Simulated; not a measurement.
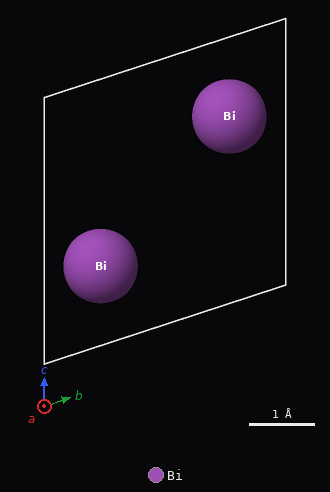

The structure (ball-and-stick view of the reduced cell, along the a axis). Near neighbours in the crystal (not all of them lie inside the picture): Bi has 3 Bi at 3.04 to 3.09 Å.

# Bi: field-gradient calculation

Bi (P-1, 2 atoms in the cell), computed with DFT, PBE, PAW with the program's default frozen-core files, scalar-relativistic, no spin polarisation.

The structure derives from an entry of the Crystallography Open Database. It belongs to a series of runs on one base structure; here: equal xy, yz and zx shear strains of -2 %, PAW files. Figures and captions count atoms from 1; the log counts them from 0 in places.

The input
```yaml
crystal:
  lattice:
    - [2.2203365086, 1.2500469794, 3.9181468334]
    - [-2.3256628482, 1.295506973, 3.963606827]
    - [-0.0132936605, -2.6641739523, 3.9802463395]
  atoms:
    - { symbol: Bi, position: [0.23389, 0.23389, 0.23389] }
    - { symbol: Bi, position: [0.76611, 0.76611, 0.76611] }
kpoints:
  mp_grid: { grid: [11, 11, 11] }
scf:
  occupations: { method: fermi_dirac, width: 0.03 }
hamiltonian:
  xc: pbe
  pseudopotentials: { kind: paw }
output:
  forces: true
  stress: true
  eigenvalues: true
  efg: { contact_densities: true }
  write_density: true
  write_potential: true
  elf: true
  volumetric_format: npy
```

Run on 1 thread of Intel Xeon (Granite Rapids), 64 GiB of memory available, shared host.

Command:
```bash
dft run input.yaml --threads 1 --pin off --max-ram 3072MiB --backend cpu --events-out ev --progress --plain --runs-dir out
```

Output
```
Bi: output.efg is read without spin–orbit coupling, which moves field gradients at and beside such atoms by some per cent and up to a factor of two; PAW files take it under magnetization.noncollinear and magnetization.spin_orbit
Engine: dft, x86_64-unknown-linux-gnu
Pseudopotentials: kind: paw
Pseudopotential: Bi, paw, valence charge 15, recommended cutoff 420 eV (normal), Bi.paw
Functional definition: PBE
  parameter kappa = 0.804
  parameter beta = 0.06672455060314922
  exchange = pbe_x(kappa = kappa, mu = beta*pi^2/3)
  correlation = pbe_c(beta = beta)
Crystal: 2 atoms, lattice volume = 70.745 Å³
Basis set: ecut = 420 eV, 1371 PW (Γ), exchange–correlation on 64×64×72 points (8 copies of the dense FFT grid, shifted against one another)
Bands: 19, of which v1, the nominal top of the filled ones, is band 15 counted from 1 (14 counted from 0)
Symmetry: 2 space group operations
Space group: P-1 (ITA 2), of the structure as read, at distance tolerance 4.1e-5 Å
k-points: 666 of 1331
Non-local potential: Bi, projectors of the file, l = 0: 2, l = 1: 2, l = 2: 2, l = 3: 2
PAW form: soft (Blöchl's): semilocal exchange-correlation on the pseudo side does not see the compensation charge
PAW one-centre angular grid: Bi, 590 points (default); XC on 64 Gauss nodes
Initial density: superposition of atomic densities (neutral atoms: chi_scale 0, normalization atom), corrected by the library's trained network
Initial wavefunctions: pseudopotential atomic-orbital guess
Functional: x = pbe(κ = 0.804, μ = 0.2195149727645171), c = pbe(β = 0.06672455060314922)
SCF iter   1: F=—  HF=-24793.082626 eV  |F-HF|=—  |Δ(HF+E_count)|=         —  Δρ=1.36e-3  dr2=1.35e-3  ethr=1.77e-3  ⟨swp⟩=6.6  Hψ=64382  notcnv=0
preconditioner: auto → Kerker (q_TF=auto, 2.365 Å⁻¹)  [metal: Δε(μ)=0.024 eV  Ē_g=20.325 eV  σ=0.030 eV  W_gap=0.19  n_scr=14 (ndim 8)  ℏωp=24.2 eV  f_vac=0.003  D(μ)=0.20/eV (n_scr^D=0)]
SCF iter   2: F=—  HF=-24793.081861 eV  |F-HF|=—  |Δ(HF+E_count)|=   7.65e-4  Δρ=8.18e-4  dr2=4.38e-4  ethr=4.51e-6  ⟨swp⟩=2.4  Hψ=29333  notcnv=0
SCF iter   3: F=—  HF=-24793.081951 eV  |F-HF|=—  |Δ(HF+E_count)|=   9.04e-5  Δρ=2.67e-4  dr2=4.02e-5  ethr=1.46e-6  ⟨swp⟩=2.0  Hψ=22647  notcnv=0
SCF iter   4: F=—  HF=-24793.081951 eV  |F-HF|=—  |Δ(HF+E_count)|=   6.74e-7  Δρ=1.16e-4  dr2=1.06e-5  ethr=1.34e-7  ⟨swp⟩=2.7  Hψ=23175  notcnv=0
SCF iter   5: F=—  HF=-24793.081953 eV  |F-HF|=—  |Δ(HF+E_count)|=   1.92e-6  Δρ=3.29e-5  dr2=1.33e-6  ethr=3.54e-8  ⟨swp⟩=2.6  Hψ=22506  notcnv=0
SCF iter   6: F=-24793.081953 eV  HF=-24793.081953 eV  |F-HF|=3.24e-8  |Δ(HF+E_count)|=   2.46e-7  Δρ=8.59e-6  dr2=8.78e-8  ethr=3.33e-10  ⟨swp⟩=7.9  Hψ=86804  notcnv=0
SCF 1 converged in 6 iterations: F = -24793.081953 eV  dr2 = 8.78e-8
  greatest PAW one-centre occupation: 0.987 electrons in one spin orbital (limit 2), on the Bi atom at site 1 (counted from 0), in its partial waves of l = 2
```

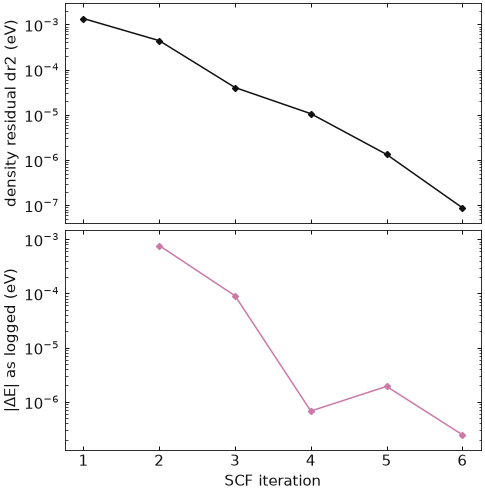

Convergence of the self-consistent field: density residual dr2 and size of the energy change against the SCF iteration. The residual falls at every step.

```
SCF converged after 6 iterations
Free energy (F): -24793.081953 eV
Harris-Foulkes:  -24793.081953 eV  (|F-HF|=3.24e-8)
Internal energy: -24793.081353 eV  (E = F + TS)
E sigma→0 (E₀):  -24793.081653 eV
Entropy (-TS):   -0.000600 eV (-0.300 meV/atom)
Fermi energy:    9.639000 eV
--- Per-component energies (eV) ---
  E_band       = -219.832292
  E_kinetic    = 605.006433
  E_local      = -3122.609009  (includes V_loc(G=0)·N_el)
  E_nonlocal   = 1118.894470
  E_hartree    = 1019.622214
  E_xc         = -302.321723
  E_vxc        = -288.221753  (∫ρ·V_xc dr)
  E_paw        = -21326.431064  (= ΣΔE_a)
  E_vpaw       = -572.153601  (= ΣTr[D̂ρ^β])
  E_aug_tail   = -0.000873  (compensation charges beyond the density's cutoff)
  E_ewald      = -2785.241801
  E_smearing   = -0.000600  (= −TS)
  E_closure    = -0.000000  (closes the sum)
  Σ components = -24793.081953   (vs F -24793.081953, Δ=0.00e0)
--- Forces (eV/Å), atoms counted from 1 ---
  atom   1  Bi     0.05669647     0.12195326     0.18976392
  atom   2  Bi    -0.05669647    -0.12195326    -0.18976392
  max |Σ_I F_I| component: 0.00e0 eV/Å
--- Stress (GPa, compression-positive) ---
        1.258360       0.143719       0.416526
        0.143719       2.286754       0.948333
        0.416526       0.948332       1.889517
  P = ⅓ Tr σ = 1.8115 GPa (18.115 kbar)
--- PAW observables at the nuclei: V_zz in 10²¹ V/m², potentials from the cell's mean, atoms counted from 1 ---
  atom   1  Bi V_zz =    -5.206921   η = 0.2651   by run symmetry: allowed
            electrostatic potential = -17830.696765 V   contact ρ = 17906341.172585 e/Å³
  atom   2  Bi V_zz =    -5.206921   η = 0.2651   by run symmetry: allowed
            electrostatic potential = -17830.696765 V   contact ρ = 17906341.172585 e/Å³
--- Band table (eV; the first three rows and the last of 666) ---
  k-point 0: bands = ["-13.2938", "-13.2752", "-13.1382", "-13.1337", "-13.1163", "-12.9529", "-12.9428", "-12.9385", "-12.8273", "-12.8105", "-3.4058", "2.1926", "8.1483", "8.3127", "8.6046", "12.1132", "12.4614", "12.7630", "15.2535"]
  k-point 1: bands = ["-13.2861", "-13.2696", "-13.1341", "-13.1298", "-13.1130", "-12.9557", "-12.9462", "-12.9425", "-12.8332", "-12.8190", "-3.3289", "2.0088", "8.1630", "8.3620", "8.5767", "11.9515", "12.2662", "12.4507", "14.9017"]
  k-point 2: bands = ["-13.2638", "-13.2535", "-13.1245", "-13.1176", "-13.1025", "-12.9667", "-12.9545", "-12.9532", "-12.8502", "-12.8429", "-3.1001", "1.5094", "8.1941", "8.4995", "8.5209", "11.3342", "11.8447", "11.9483", "14.6963"]
  k-point 665: bands = ["-13.1936", "-13.1298", "-13.1011", "-13.0586", "-13.0525", "-13.0225", "-13.0168", "-12.9866", "-12.9519", "-12.9146", "-1.4800", "-0.7228", "7.4357", "8.2244", "8.7185", "10.0400", "10.8278", "11.0323", "16.8732"]
```

File rho_z.tsv
```
# z_ang	rho[e/angstrom^3]
# format = dft-planar-average/11
# lattice	2.220336509	1.250046979	3.918146833
# lattice	-2.325662848	1.295506973	3.963606827
# lattice	-0.013293661	-2.664173952	3.980246339
# sites	2
# site	83	-0.027744032	-0.027744032	2.774403180
# site	83	-0.090875968	-0.090875968	9.087596820
0.000000	2.502506e-1
0.133045	2.643889e-1
0.266089	3.049948e-1
0.399134	3.661353e-1
0.532179	4.382420e-1
0.665224	5.106902e-1
0.798268	5.740202e-1
0.931313	6.204311e-1
1.064358	6.435378e-1
1.197402	6.393473e-1
1.330447	6.082294e-1
1.463492	5.546215e-1
1.596537	4.848958e-1
1.729581	4.068129e-1
1.862626	3.295637e-1
1.995671	2.629963e-1
2.128715	2.158552e-1
2.261760	1.911085e-1
2.394805	1.841355e-1
2.527850	1.911085e-1
2.660894	2.158552e-1
2.793939	2.629963e-1
2.926984	3.295637e-1
3.060028	4.068129e-1
3.193073	4.848958e-1
3.326118	5.546215e-1
3.459163	6.082294e-1
3.592207	6.393473e-1
3.725252	6.435378e-1
3.858297	6.204311e-1
3.991341	5.740202e-1
4.124386	5.106902e-1
4.257431	4.382420e-1
4.390476	3.661353e-1
4.523520	3.049948e-1
4.656565	2.643889e-1
```

File v_z.tsv
```
# z_ang	v_es[eV]	v_tot[eV]
# format = dft-planar-average/11
# xc	pbe
# density_cutoff_ev	1680
# datasets	Bi=:simpson_from_first_knot:soft
# lattice	2.220336509	1.250046979	3.918146833
# lattice	-2.325662848	1.295506973	3.963606827
# lattice	-0.013293661	-2.664173952	3.980246339
# sites	2
# site	83	-0.027744032	-0.027744032	2.774403180
# site	83	-0.090875968	-0.090875968	9.087596820
0.000000	6.812437e0	-2.441753e0
0.133045	6.556266e0	-2.735164e0
0.266089	5.828941e0	-3.552087e0
0.399134	4.763269e0	-4.721078e0
0.532179	3.559020e0	-6.020448e0
0.665224	2.417413e0	-7.238686e0
0.798268	1.489434e0	-8.217998e0
0.931313	8.645382e-1	-8.867196e0
1.064358	5.814662e-1	-9.142661e0
1.197402	6.508383e-1	-9.025792e0
1.330447	1.076262e0	-8.515541e0
1.463492	1.852135e0	-7.627090e0
1.596537	2.940864e0	-6.402667e0
1.729581	4.252232e0	-4.934703e0
1.862626	5.635613e0	-3.375639e0
1.995671	6.898025e0	-1.924041e0
2.128715	7.863328e0	-7.822460e-1
2.261760	8.437594e0	-8.541031e-2
2.394805	8.622873e0	1.425499e-1
2.527850	8.437594e0	-8.541031e-2
2.660894	7.863328e0	-7.822460e-1
2.793939	6.898025e0	-1.924041e0
2.926984	5.635613e0	-3.375639e0
3.060028	4.252232e0	-4.934703e0
3.193073	2.940864e0	-6.402667e0
3.326118	1.852135e0	-7.627090e0
3.459163	1.076262e0	-8.515541e0
3.592207	6.508383e-1	-9.025792e0
3.725252	5.814662e-1	-9.142661e0
3.858297	8.645382e-1	-8.867196e0
3.991341	1.489434e0	-8.217998e0
4.124386	2.417413e0	-7.238686e0
4.257431	3.559020e0	-6.020448e0
4.390476	4.763269e0	-4.721078e0
4.523520	5.828941e0	-3.552087e0
4.656565	6.556266e0	-2.735164e0
```

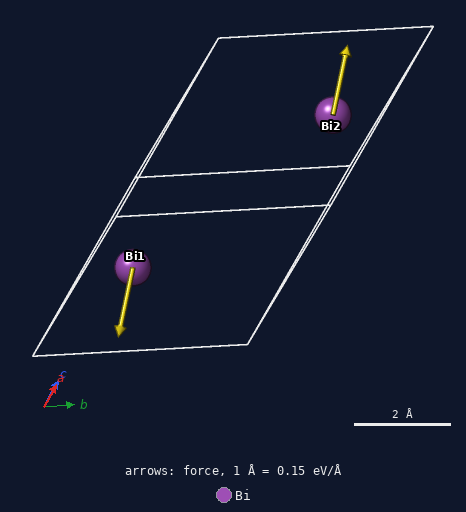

Forces on the atoms as yellow arrows (ball-and-stick view of the reduced cell, seen at an oblique angle; atoms are numbered from 1 in the order of the input). The largest act on Bi1, Bi2 (0.23 eV/Å). The geometry is not a stationary point of this energy.

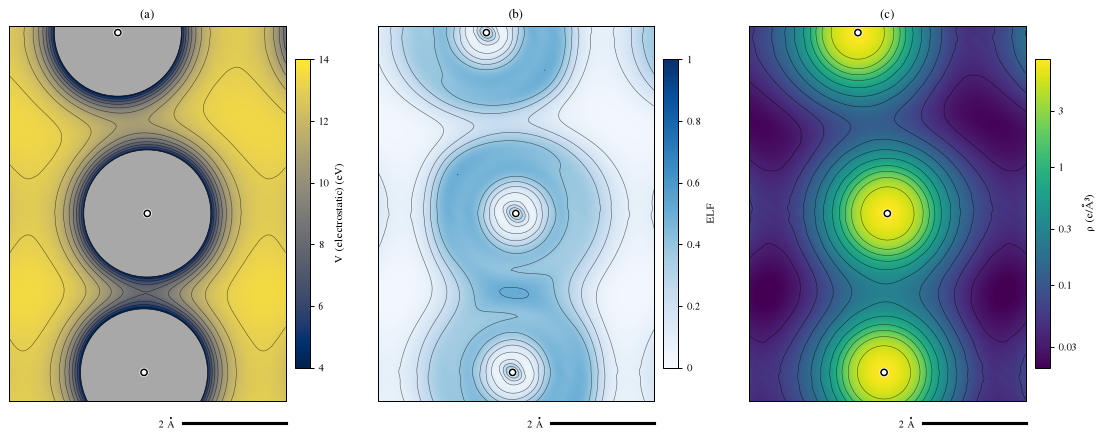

(a) electrostatic potential (local pseudopotential plus Hartree) felt by an electron; (b) ELF; (c) valence electron density on the (11̄0) plane of the conventional cell. Circles mark the nuclei in the plane (Bi). Grey discs, where drawn, cover atomic cores. Bi–Bi (3.09 Å): ρ is about 0.28 e/Å³ halfway; the ELF is about 0.50 at the midpoint. Away from the nuclei the density in this plane falls to 0.02 e/Å³ at its lowest. Outside the cores the potential energy rises away from the atoms and is highest about 2.8 Å from the nearest atoms; outside the discs it spans about 9 eV, and its zero is arbitrary. Core electrons are frozen (PAW), so the fields are smoothed inside the atomic spheres.

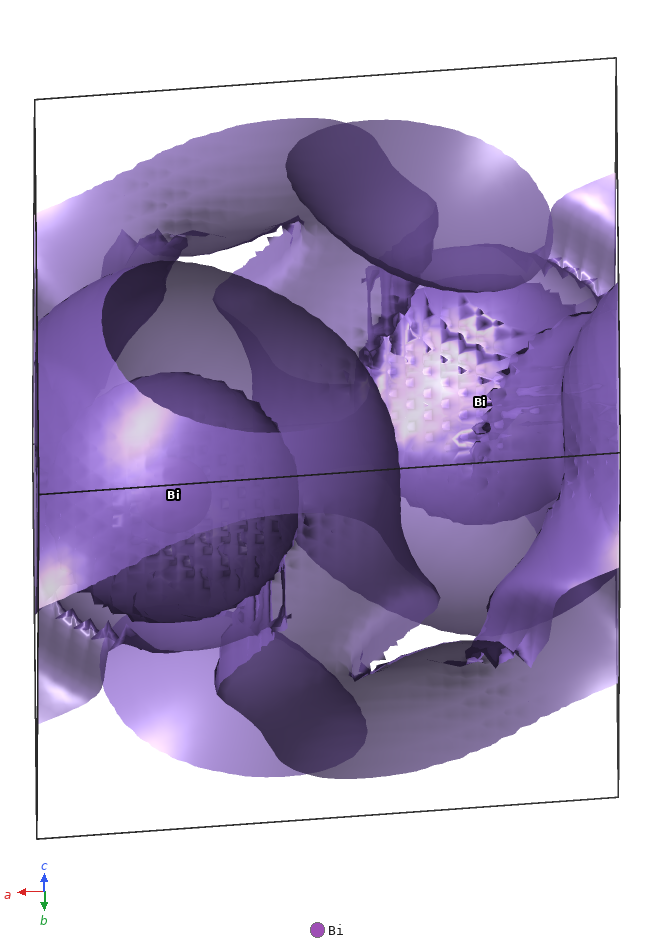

Isosurface of the ELF at 0.4 (purple), seen at an oblique angle. Core shells and regions of very low density are left out. Sticks mark near contacts. The outline is the cell set on symmetry axes. The ELF exceeds this value in sheets that run through the cell in two directions, counted in one cell of 2 atoms. Along the contacts the grid gives the following. Bi–Bi (3.04 Å): the ELF is about 0.50 at the midpoint. Bi–Bi (3.09 Å): the ELF is about 0.50 at the midpoint.

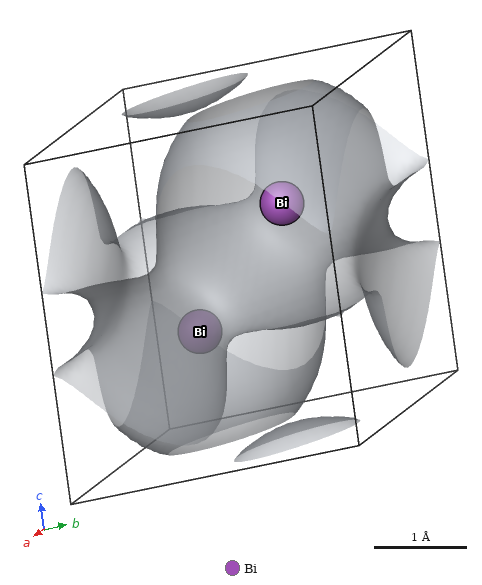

Isosurface of the valence electron density at 0.2 e/Å³ (grey), seen slightly off an axis. Sticks mark near contacts. The outline is the cell set on symmetry axes. At this value the density is joined into sheets; it holds about 85 % of the electrons treated as valence (semicore included). On the grid the lowest density along these lines, outside the cores, is 0.3 e/Å³ (Bi–Bi, 3.04 Å) and 0.28 e/Å³ (Bi–Bi, 3.09 Å).

Key numbers

| quantity | value |
| --- | --- |
| outcome | converged |
| space group (tolerance 0.01 Å) | P-1 (2) |
| electrons treated | 30 |
| free energy | −24793.0820 eV |
| Fermi energy | 9.639 eV |
| pressure | 1.81 GPa |
| field gradient V_zz (10²¹ V/m²) | Bi −5.21, Bi −5.21 |
| largest force (length of the vector) | 0.233 eV/Å |
| wall time | 29 s |
| peak memory | 0.95 GiB |

Notes

Warnings of the run: the field gradients leave out spin–orbit coupling. Spin–orbit coupling is left out, which matters for Bi.
